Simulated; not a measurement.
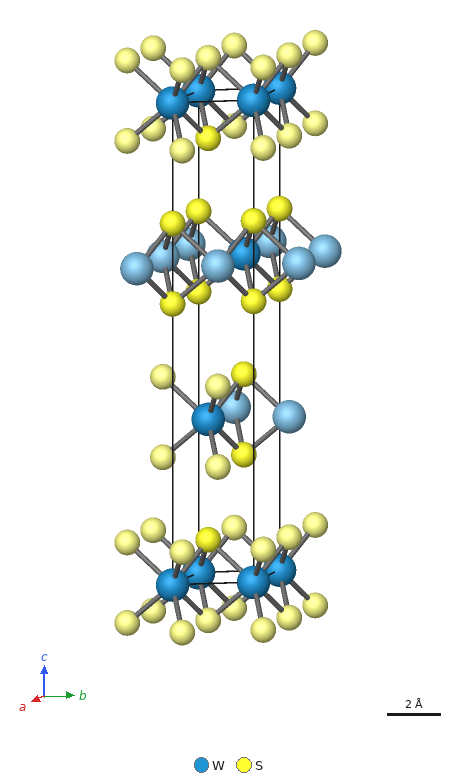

Fig. 1: The structure as given in the input (ball-and-stick view of the cell 3 times as large as that of the calculation, set on its symmetry axes, seen slightly off an axis; neighbours outside the cell are drawn fainter).

Run report: WS₂, single-point calculation

- system: WS₂ (R3m, 3 atoms in the cell)
- method: DFT, PBE, plane waves, PAW, no spin polarisation

The structure derives from an entry of the Crystallography Open Database. The geometry comes from this level: r2scan-rvv10. It belongs to a series of runs on one base structure; here: accuracy = low. Figures and captions count atoms from 1; the log counts them from 0 in places.

The input
```yaml
crystal:
  lattice:
    - [1.585886709, 0.9156121184, 6.2374759783]
    - [-1.585886709, 0.9156121184, 6.2374759783]
    - [0.0, -1.8312242367, 6.2374759783]
  atoms:
    - { symbol: W, position: [0.0006662242, 0.0006662242, 0.0006662242] }
    - { symbol: S, position: [0.2505579538, 0.2505579538, 0.2505579538] }
    - { symbol: S, position: [0.4174758221, 0.4174758221, 0.4174758221] }
kpoints:
  mp_grid: { grid: [6, 6, 6] }
hamiltonian:
  xc: pbe
scf:
  occupations: { method: fixed }
  n_extra_bands: 4
output:
  forces: true
  stress: true
  eigenvalues: true
accuracy: low
```

Command:
```bash
dft run input.yaml --threads 4 --pin off --max-ram 3686MiB --backend cpu --events-out ev --progress --plain --runs-dir out
```

Output
```
basis.fft_grid_basis auto: the FFT boxes are laid along the combinations [[1, 0, -1], [0, 1, -1], [0, 0, 1]] of the cell's own vectors, 3.172, 3.172 and 6.501 Å long. The dense box has 24×24×45 points. Along the cell's own vectors, as sized, it would have 45×45×45, 3.52 times as many. Of the 6 symmetry operations that the crystal satisfies within crystal.symmetry.tolerance (time reversal apart; of a slab, those that keep its plane) the dense box along the cell's own vectors carries 6, and the one as laid loses 4 of those. basis.fft_grid_basis: typed keeps the cell's own vectors: state it where this run's energies or levels are differenced outside the engine with another run's, or held beside a run that keeps those vectors.
scf.n_extra_bands = 4 over 13 filled bands (N_el = 26.0): the run solves 17 bands
Engine: dft, aarch64-unknown-linux-gnu
Pseudopotentials: kind: paw
Pseudopotential: W, paw, valence charge 14, recommended cutoff 420 eV (normal), W.paw
Pseudopotential: S, paw, valence charge 6, recommended cutoff 420 eV (normal), S.paw
Functional definition: PBE
  parameter kappa = 0.804
  parameter beta = 0.06672455060314922
  exchange = pbe_x(kappa = kappa, mu = beta*pi^2/3)
  correlation = pbe_c(beta = beta)
Crystal: 3 atoms, lattice volume = 54.343 Å³
Basis set: ecut = 420 eV, 1041 PW (Γ), FFT grids on a1−a3, a2−a3, a3, exchange–correlation on 48×48×90 points (8 copies of the dense FFT grid, shifted against one another)
Bands: 17, of which v1, the nominal top of the filled ones, is band 13 counted from 1 (12 counted from 0)
Symmetry: 6 space group operations
Space group: R3m (ITA 160), of the structure as read, at distance tolerance 3.8e-5 Å
k-points: 32 of 216 (time reversal used)
Non-local potential: W, projectors of the file, l = 0: 3, l = 1: 2, l = 2: 2, l = 3: 1
Non-local potential: S, projectors of the file, l = 0: 2, l = 1: 2, l = 2: 2
PAW form: soft (Blöchl's): semilocal exchange-correlation on the pseudo side does not see the compensation charge
PAW one-centre angular grid: W, 590 points (default); XC on 64 Gauss nodes
PAW one-centre angular grid: S, 110 points (default); XC on 64 Gauss nodes
Initial density: superposition of atomic densities (neutral atoms: chi_scale 0, normalization atom), corrected by the library's trained network
Initial wavefunctions: pseudopotential atomic-orbital guess
Functional: x = pbe(κ = 0.804, μ = 0.2195149727645171), c = pbe(β = 0.06672455060314922)
SCF iter   1: F=—  HF=-12191.385804 eV  |F-HF|=—  |Δ(HF+E_count)|=         —  Δρ=5.20e-3  dr2=8.52e-3  ethr=1.77e-3  ⟨swp⟩=5.0  Hψ=2706  notcnv=0  defer=51
preconditioner: auto → none  [insulator: Δε(μ)=1.076 eV  Ē_g=8.795 eV  n_scr=16 (ndim 8)  ℏωp=21.4 eV  f_vac=0.020  ε∞_Penn≈6.9]
SCF iter   2: F=—  HF=-12191.390676 eV  |F-HF|=—  |Δ(HF+E_count)|=   4.87e-3  Δρ=3.75e-3  dr2=1.60e-2  ethr=3.28e-5  ⟨swp⟩=2.7  Hψ=1085  notcnv=0  defer=64
SCF iter   3: F=—  HF=-12191.389410 eV  |F-HF|=—  |Δ(HF+E_count)|=   1.27e-3  Δρ=2.17e-3  dr2=2.81e-3  ethr=3.28e-5  ⟨swp⟩=2.5  Hψ=849  notcnv=0  defer=64
SCF iter   4: F=—  HF=-12191.390142 eV  |F-HF|=—  |Δ(HF+E_count)|=   7.32e-4  Δρ=7.42e-4  dr2=1.52e-4  ethr=1.08e-5  ⟨swp⟩=2.0  Hψ=769  notcnv=0  defer=64
SCF iter   5: F=—  HF=-12191.390296 eV  |F-HF|=—  |Δ(HF+E_count)|=   1.54e-4  Δρ=1.92e-4  dr2=2.77e-5  ethr=5.84e-7  ⟨swp⟩=2.0  Hψ=819  notcnv=0  defer=54
SCF iter   6: F=—  HF=-12191.390296 eV  |F-HF|=—  |Δ(HF+E_count)|=   2.19e-7  Δρ=6.38e-5  dr2=1.48e-6  ethr=1.07e-7  ⟨swp⟩=2.1  Hψ=747  notcnv=0
SCF iter   7: F=—  HF=-12191.390298 eV  |F-HF|=—  |Δ(HF+E_count)|=   1.36e-6  Δρ=1.51e-5  dr2=1.44e-7  ethr=5.70e-9  ⟨swp⟩=2.0  Hψ=829  notcnv=0
SCF iter   8: F=-12191.390298 eV  HF=-12191.390298 eV  |F-HF|=1.19e-8  |Δ(HF+E_count)|=   1.16e-7  Δρ=3.53e-6  dr2=3.21e-9  ethr=3.85e-10  ⟨swp⟩=7.7  Hψ=2686  notcnv=0
SCF 1 converged in 8 iterations: F = -12191.390298 eV  dr2 = 3.21e-9
  greatest PAW one-centre occupation: 1.000 electrons in one spin orbital (limit 2), on the W atom at site 0 (counted from 0), in its partial waves of l = 0
SCF converged after 8 iterations
Free energy (F): -12191.390298 eV
Harris-Foulkes:  -12191.390298 eV  (|F-HF|=1.19e-8)
Internal energy: -12191.390298 eV  (E = F + TS)
E sigma→0 (E₀):  -12191.390298 eV
Fermi energy:    11.395475 eV
--- Per-component energies (eV) ---
  E_band       = -195.199872
  E_kinetic    = 666.879014
  E_local      = -1812.953812  (includes V_loc(G=0)·N_el)
  E_nonlocal   = 57.389554
  E_hartree    = 721.987867
  E_xc         = -462.400581
  E_vxc        = -415.363863  (∫ρ·V_xc dr)
  E_paw        = -9763.162587  (= ΣΔE_a)
  E_vpaw       = -135.126867  (= ΣTr[D̂ρ^β])
  E_aug_tail   = -0.000061  (compensation charges beyond the density's cutoff)
  E_ewald      = -1599.129692
  E_smearing   = -0.000000  (= −TS)
  E_closure    = -0.000000  (closes the sum)
  Σ components = -12191.390298   (vs F -12191.390298, Δ=0.00e0)
--- Forces (eV/Å), atoms counted from 1 ---
  atom   1  W      0.00000000     0.00000000     0.00099040
  atom   2  S      0.00000000    -0.00000000    -0.20001992
  atom   3  S      0.00000000     0.00000000     0.19902243
  max |Σ_I F_I| component: 7.09e-6 eV/Å
--- Stress (GPa, compression-positive) ---
        2.816292       0.000000       0.000000
        0.000000       2.816292       0.000000
       -0.000000       0.000000       4.201374
  P = ⅓ Tr σ = 3.2780 GPa (32.780 kbar)
--- Band table (eV; the first three rows and the last of 32) ---
  k-point 0: bands = ["-63.1764", "-27.4714", "-27.3041", "-27.3041", "-4.1956", "-2.2507", "3.8630", "7.8537", "7.8537", "9.0833", "9.0833", "9.8030", "10.2500", "13.6068", "13.6068", "13.8864", "13.8864"]
  k-point 1: bands = ["-63.1720", "-27.4553", "-27.3926", "-27.3247", "-3.7431", "-2.1194", "4.3993", "6.8650", "7.8539", "8.2884", "8.4704", "9.8468", "10.2066", "12.9480", "13.5692", "13.7600", "14.3046"]
  k-point 2: bands = ["-63.1632", "-27.5658", "-27.4229", "-27.3656", "-2.6726", "-1.8165", "4.7789", "5.9445", "6.3829", "7.5979", "9.1239", "9.1577", "9.4895", "13.1304", "13.4018", "14.7139", "15.1011"]
  k-point 31: bands = ["-63.1764", "-27.4715", "-27.3041", "-27.3041", "-4.0079", "-2.6138", "4.7855", "7.6893", "7.8397", "7.8397", "9.1123", "9.1123", "11.3955", "13.6842", "13.6842", "13.7698", "13.7698"]
```

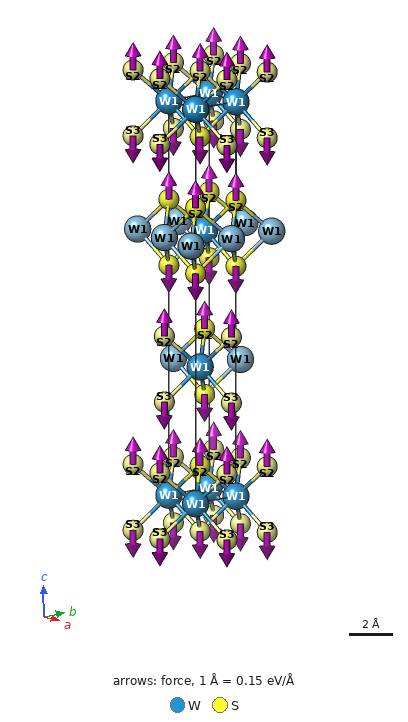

Fig. 2: Forces on the atoms as pink arrows (ball-and-stick view of the cell 3 times as large as that of the calculation, set on its symmetry axes, seen slightly off an axis; neighbours outside the cell are drawn fainter; atoms are numbered from 1 in the order of the input). The largest act on S2, S3 (0.20 eV/Å). The geometry is not a stationary point of this energy.

Results in brief

| quantity | value |
| --- | --- |
| outcome | converged |
| space group (tolerance 0.01 Å) | R3m (160) |
| electrons treated | 26 |
| free energy | −12191.3903 eV |
| Fermi energy | 11.395 eV |
| gap on the k-point mesh | 1.08 eV |
| pressure | 3.28 GPa |
| largest force (length of the vector) | 0.200 eV/Å |
| hardware | 4 threads of an Arm (aarch64) CPU, shared host |
| wall time | 0.83 s (CPU time 2.9 s) |
| peak memory | 0.33 GiB |

Notes

Settings chosen away from the usual ones: accuracy = low. The input asks for low accuracy. Spin–orbit coupling is left out, which matters for W.
